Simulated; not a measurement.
**C on a Al(001) slab cut from the P6_3/mmc phase: a line through an energy map**

Aim: follow the energy of C on a Al(001) slab cut from the P6_3/mmc phase (8 atoms of substrate and one adsorbate in a 1 × 1 cell) along one coordinate, position of C9 along the long diagonal of the hexagonal surface cell, from above Al8, with the other held at height of C9 above the plane of Al8 = 1.38 Å.

Program: an electronic-structure code. Level of theory: DFT PBE, scalar-relativistic, plane waves, PAW. These are calculated values, not measurements.

30 further runs of the same task are left out: 30 set aside as unsound or not needed.

## 1. The system as given

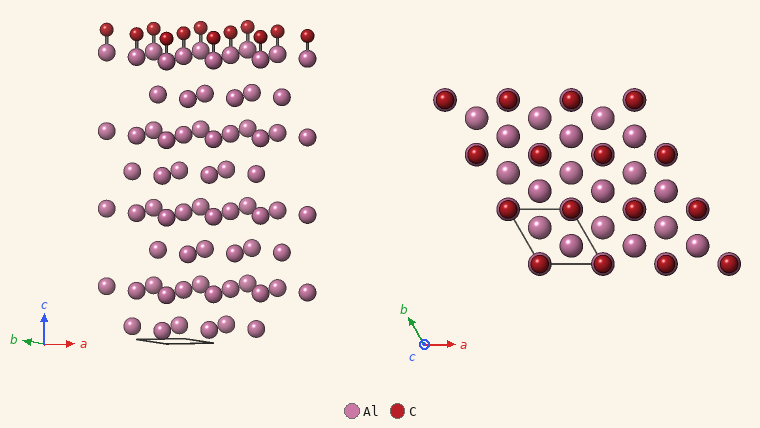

The starting structure, seen from the side (left, normal up) and from above (right) (aluminium pink, carbon red; 3×3 surface cells (two deep in side views), with atoms on the cell's edges repeated; the outline under the slab is one cell, and the vacuum is left out).

As a file:

```
Al C
1.0
     2.85432    0.00000    0.00000
    -1.42716    2.47192    0.00000
     0.00000    0.00000   33.47606
Al C
8 1
Direct
  0.33333 0.66667 0.11949
  0.00000 0.00000 0.18956
  0.66667 0.33333 0.25964
  0.00000 0.00000 0.32971
  0.33333 0.66667 0.39922
  0.00000 0.00000 0.46965
  0.66667 0.33333 0.54010
  0.00000 0.00000 0.61166
  0.00000 0.00000 0.65289
```

This is the geometry of the first run shown, built on a cell relaxed beforehand with the same method.

## 2. What is varied

Atoms count from 1 in the order of the input.

C is moved along a line over the surface and along the normal, above a rigid substrate.

The axes are (1) position of C9 along the long diagonal of the hexagonal surface cell, from above Al8: 9 values from 0.00 to 4.39 Å, periodic; (2) height of C9 above the plane of Al8: 8 values from 0.63 to 3.73 Å.

Nothing else is relaxed. Points are written as (first, second).

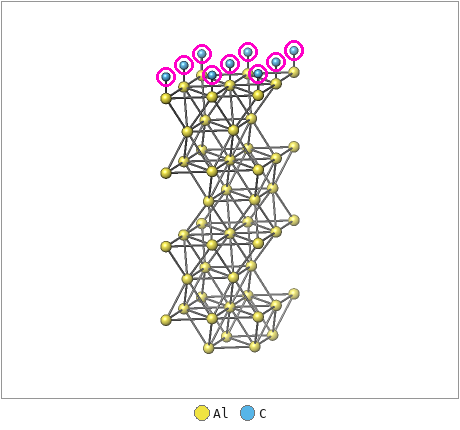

The geometry at (0.00 Å, 1.38 Å). Rings mark the moved atoms.

## 3. Point (0.00 Å, 1.38 Å)

The cell repeats along c, and a dipole correction in the vacuum removes the field between the copies.

input.yaml reads:

```yaml
crystal:
  lattice:
    - [2.854322333, 0.0, 0.0]
    - [-1.4271611665, 2.471915651, 0.0]
    - [0.0, 0.0, 33.4760593533]
  atoms:
    - { symbol: Al, position: [0.3333333333, 0.6666666667, 0.119488377] }
    - { symbol: Al, position: [0.0, 0.0, 0.1895622803] }
    - { symbol: Al, position: [0.6666666667, 0.3333333333, 0.2596361837] }
    - { symbol: Al, position: [0.0, 0.0, 0.3297100869] }
    - { symbol: Al, position: [0.3333333333, 0.6666666667, 0.3992195594] }
    - { symbol: Al, position: [0.0, 0.0, 0.469653648] }
    - { symbol: Al, position: [0.6666666667, 0.3333333333, 0.540099681] }
    - { symbol: Al, position: [0.0, 0.0, 0.6116627748] }
    - { symbol: C, position: [0.0, 0.0, 0.6528862649] }
basis:
  ecutwfc: 420
kpoints:
  mp_grid: { grid: [9, 9, 1] }
hamiltonian:
  xc: pbe
scf:
  occupations: { method: gaussian, width: 0.1 }
output:
  forces: true
  eigenvalues: true
efield:
  axis: 3
  dipole_correction: true
  ramp_width: 0.04
```

Run with:

```sh
> dft run input.yaml --threads 1 --pin off --max-ram 3072MiB --backend cpu --events-out ev --progress --plain --runs-dir out
```

Log, cut to the lines that bear on the results:

```text
Warning: RAYON_NUM_THREADS=1 ignored (pool sized by the plan → 1); use --threads N
[...]
Pseudopotentials: kind: paw
Pseudopotential: Al, paw, valence charge 3, recommended cutoff 420 eV (normal), Al.paw
Pseudopotential: C, paw, valence charge 4, recommended cutoff 420 eV (normal), C.paw
Functional definition: PBE
[...]
Crystal: 9 atoms, lattice volume = 236.195 Å³
Basis set: ecut = 420 eV, 4623 PW (Γ), exchange–correlation on 40×40×450 points (8 copies of the dense FFT grid, shifted against one another)
Bands: 23, of which v1, the nominal top of the filled ones, is band 14 counted from 1 (13 counted from 0)
Symmetry: 6 space group operations
Space group: P3m1 (ITA 156), of the structure as read, at distance tolerance 6.2e-5 Å
k-points: 12 of 81 (time reversal used)
[...]
SCF iter   1: F=—  HF=-4540.490483 eV  |F-HF|=—  |Δ(HF+E_count)|=         —  Δρ=3.76e-2  dr2=1.37e2  ethr=1.77e-3  p=-0.235 e·Å  D=-1.80e-1 V/Å  ΔV_dip=6.01 eV  dr2_dipole=1.22e2  V_vac-E_F(+/−)=9.44/3.43 eV  ⟨swp⟩=10.7  Hψ=2185  notcnv=0
[...]
SCF iter  13: F=-4539.282679 eV  HF=-4539.282679 eV  |F-HF|=1.04e-8  |Δ(HF+E_count)|=   1.97e-9  Δρ=9.24e-7  dr2=1.47e-8  ethr=3.57e-10  p=-0.129 e·Å  D=-9.91e-2 V/Å  ΔV_dip=3.32 eV  dr2_dipole=1.35e-9  V_vac-E_F(+/−)=7.40/4.08 eV  ⟨swp⟩=18.6  Hψ=1713  notcnv=0
[...]
SCF converged after 13 iterations
Free energy (F): -4539.282679 eV
[...]
E sigma→0 (E₀):  -4539.266864 eV
Entropy (-TS):   -0.031631 eV (-3.515 meV/atom)
Fermi energy:    2.269660 eV
Dipole field:    D = -0.099094 V/Å  (p = -0.129346 e·Å, saw-weighted, corrected)
Work function:   Φ+ = 7.3982 eV   Φ− = 4.0810 eV
Levels:          The Fermi level and band energies are counted from a zero that moves with the ramp; work functions are not
[...]
--- Forces (eV/Å), atoms counted from 1 ---
  atom   1  Al     0.00000000     0.00000000    -0.08464057
  atom   2  Al     0.00000000    -0.00000000     0.03275362
  atom   3  Al     0.00000000    -0.00000000    -0.00667014
  atom   4  Al     0.00000000     0.00000000    -0.06604228
  atom   5  Al     0.00000000     0.00000000     0.19250858
  atom   6  Al     0.00000000     0.00000000    -0.11784927
  atom   7  Al     0.00000000    -0.00000000     0.07447813
  atom   8  Al     0.00000000    -0.00000000   -30.47417589
[...]
--- Band table (eV; the first three rows and the last of 12) ---
  k-point 0: bands = ["-10.0927", "-8.7305", "-8.3690", "-7.8478", "-7.0735", "-6.1622", "-5.0752", "-3.8366", "-2.4616", "-1.0353", "0.3652", "1.5561", "2.9904", "4.2375", "4.2375", "4.6188", "5.9701", "6.9540", "8.0315", "9.1767", "9.4664", "10.4902", "11.3584"]
[...]
```

It took 7.7 s on 1 thread of Arm Neoverse V1, shared host; peak memory 0.36 GiB.

From the log: work function 7.40 eV (top face), 4.08 eV (bottom face); dipole along +c -0.129 e·Å per cell.

## 4. Grid point (1.65 Å, 1.38 Å)

input.yaml: that of step 3 with these lines changed.

```diff
@@ -14,3 +14,3 @@
     - { symbol: Al, position: [0.0, 0.0, 0.6116627748] }
-    - { symbol: C, position: [0.0, 0.0, 0.6528862649] }
+    - { symbol: C, position: [0.3333333333, -0.3333333333, 0.6528862649] }
 basis:
```

Run with:

```sh
> dft run input.yaml --threads 1 --pin off --max-ram 3072MiB --backend cpu --events-out ev --progress --plain --runs-dir out
```

Log, cut to the lines that bear on the results:

```text
[...]
SCF converged after 10 iterations
Free energy (F): -4546.450079 eV
[...]
E sigma→0 (E₀):  -4546.435215 eV
Entropy (-TS):   -0.029729 eV (-3.303 meV/atom)
Fermi energy:    2.373692 eV
Dipole field:    D = -0.089387 V/Å  (p = -0.116677 e·Å, saw-weighted, corrected)
Work function:   Φ+ = 7.1138 eV   Φ− = 4.1215 eV
Levels:          The Fermi level and band energies are counted from a zero that moves with the ramp; work functions are not
[...]
--- Forces (eV/Å), atoms counted from 1 ---
  atom   1  Al     0.00000000     0.00000000    -0.08620383
  atom   2  Al     0.00000000    -0.00000000     0.01532527
  atom   3  Al    -0.00000000    -0.00000000    -0.00148828
  atom   4  Al     0.00000000     0.00000000    -0.08675949
  atom   5  Al     0.00000000     0.00000000     0.20429166
  atom   6  Al     0.00000000    -0.00000000    -0.14380463
  atom   7  Al     0.00000000    -0.00000000     0.03977660
  atom   8  Al     0.00000000    -0.00000000     1.06210708
[...]
--- Band table (eV; the first three rows and the last of 12) ---
  k-point 0: bands = ["-10.2158", "-8.6391", "-8.2751", "-7.7506", "-6.9722", "-6.0609", "-4.9767", "-3.7549", "-2.4156", "-1.0717", "0.3466", "1.8205", "3.4498", "4.7835", "4.7835", "5.0803", "6.3017", "7.3148", "8.3174", "9.3694", "9.5500", "10.9282", "11.4102"]
[...]
```

Run time: 6.8 s. Hardware: 1 thread of Arm Neoverse V1, shared host; peak memory 0.36 GiB.

From the log: work function 7.11 eV (top face), 4.12 eV (bottom face); dipole along +c -0.117 e·Å per cell.

## 5. Grid point (2.20 Å, 1.38 Å)

input.yaml: that of step 4 with these lines changed.

```diff
@@ -14,3 +14,3 @@
     - { symbol: Al, position: [0.0, 0.0, 0.6116627748] }
-    - { symbol: C, position: [0.3333333333, -0.3333333333, 0.6528862649] }
+    - { symbol: C, position: [0.4444444444, -0.4444444444, 0.6528862649] }
 basis:
```

Run with:

```sh
> dft run input.yaml --threads 1 --pin off --max-ram 3072MiB --backend cpu --events-out ev --progress --plain --runs-dir out
```

Log, cut to the lines that bear on the results:

```text
[...]
SCF converged after 8 iterations
Free energy (F): -4546.258148 eV
[...]
E sigma→0 (E₀):  -4546.247439 eV
Entropy (-TS):   -0.021418 eV (-2.380 meV/atom)
Fermi energy:    2.365175 eV
Dipole field:    D = -0.089509 V/Å  (p = -0.116835 e·Å, saw-weighted, corrected)
Work function:   Φ+ = 7.1181 eV   Φ− = 4.1217 eV
Levels:          The Fermi level and band energies are counted from a zero that moves with the ramp; work functions are not
[...]
--- Forces (eV/Å), atoms counted from 1 ---
  atom   1  Al    -0.00201440     0.00116301    -0.09369274
  atom   2  Al     0.00105835    -0.00061104     0.02211654
  atom   3  Al    -0.00672152     0.00388067    -0.00099613
  atom   4  Al    -0.00410356     0.00236919    -0.08406529
  atom   5  Al     0.02076472    -0.01198852     0.19660762
  atom   6  Al    -0.00933705     0.00539075    -0.13429769
  atom   7  Al     0.02995901    -0.01729684     0.04258218
  atom   8  Al     0.30387676    -0.17544333     0.39919242
[...]
--- Band table (eV; the first three rows and the last of 25) ---
  k-point 0: bands = ["-10.1764", "-8.6431", "-8.2815", "-7.7564", "-6.9792", "-6.0679", "-4.9825", "-3.7575", "-2.4158", "-1.0687", "0.3431", "1.8024", "3.4187", "4.3659", "5.0284", "5.3339", "6.2799", "7.2835", "8.2880", "9.3614", "9.4899", "10.7876", "11.3675"]
[...]
```

Run time: 13 s. Hardware: 1 thread of Arm Neoverse V1, shared host; peak memory 0.41 GiB.

Read from this run: work function 7.12 eV (top face), 4.12 eV (bottom face); dipole along +c -0.117 e·Å per cell.

## 6. Point (2.75 Å, 1.38 Å)

input.yaml: that of step 5 with these lines changed.

```diff
@@ -14,3 +14,3 @@
     - { symbol: Al, position: [0.0, 0.0, 0.6116627748] }
-    - { symbol: C, position: [0.4444444444, -0.4444444444, 0.6528862649] }
+    - { symbol: C, position: [0.5555555556, -0.5555555556, 0.6528862649] }
 basis:
```

Run with:

```sh
> dft run input.yaml --threads 1 --pin off --max-ram 3072MiB --backend cpu --events-out ev --progress --plain --runs-dir out
```

Log, cut to the lines that bear on the results:

```text
Warning: RAYON_NUM_THREADS=1 ignored (pool sized by the plan → 1); use --threads N
[...]
Pseudopotentials: kind: paw
Pseudopotential: Al, paw, valence charge 3, recommended cutoff 420 eV (normal), Al.paw
Pseudopotential: C, paw, valence charge 4, recommended cutoff 420 eV (normal), C.paw
Functional definition: PBE
[...]
Crystal: 9 atoms, lattice volume = 236.195 Å³
Basis set: ecut = 420 eV, 4623 PW (Γ), exchange–correlation on 40×40×450 points (8 copies of the dense FFT grid, shifted against one another)
Bands: 23, of which v1, the nominal top of the filled ones, is band 14 counted from 1 (13 counted from 0)
Symmetry: 2 space group operations
Space group: Cm (ITA 8), of the structure as read, at distance tolerance 6.2e-5 Å
k-points: 25 of 81 (time reversal used)
[...]
SCF converged after 8 iterations
Free energy (F): -4546.232759 eV
[...]
E sigma→0 (E₀):  -4546.222875 eV
Entropy (-TS):   -0.019767 eV (-2.196 meV/atom)
Fermi energy:    2.390846 eV
Dipole field:    D = -0.086660 V/Å  (p = -0.113118 e·Å, saw-weighted, corrected)
Work function:   Φ+ = 7.0248 eV   Φ− = 4.1238 eV
Levels:          The Fermi level and band energies are counted from a zero that moves with the ramp; work functions are not
[...]
--- Forces (eV/Å), atoms counted from 1 ---
  atom   1  Al    -0.00044869     0.00025905    -0.10215273
  atom   2  Al     0.00066817    -0.00038577     0.03499955
  atom   3  Al    -0.00686019     0.00396073    -0.00492319
  atom   4  Al     0.00243757    -0.00140733    -0.08321009
  atom   5  Al     0.01812813    -0.01046628     0.17687782
  atom   6  Al     0.00265358    -0.00153204    -0.11513324
  atom   7  Al     0.04624571    -0.02669997     0.06532222
  atom   8  Al    -0.32301611     0.18649344     0.45080162
[...]
--- Band table (eV; the first three rows and the last of 25) ---
[... band rows left out ...]
[...]
```

Run time: 13 s. Hardware: 1 thread of Arm Neoverse V1, shared host; peak memory 0.41 GiB.

This gives work function 7.02 eV (top face), 4.12 eV (bottom face); dipole along +c -0.113 e·Å per cell.

[end of part 1 of 2]
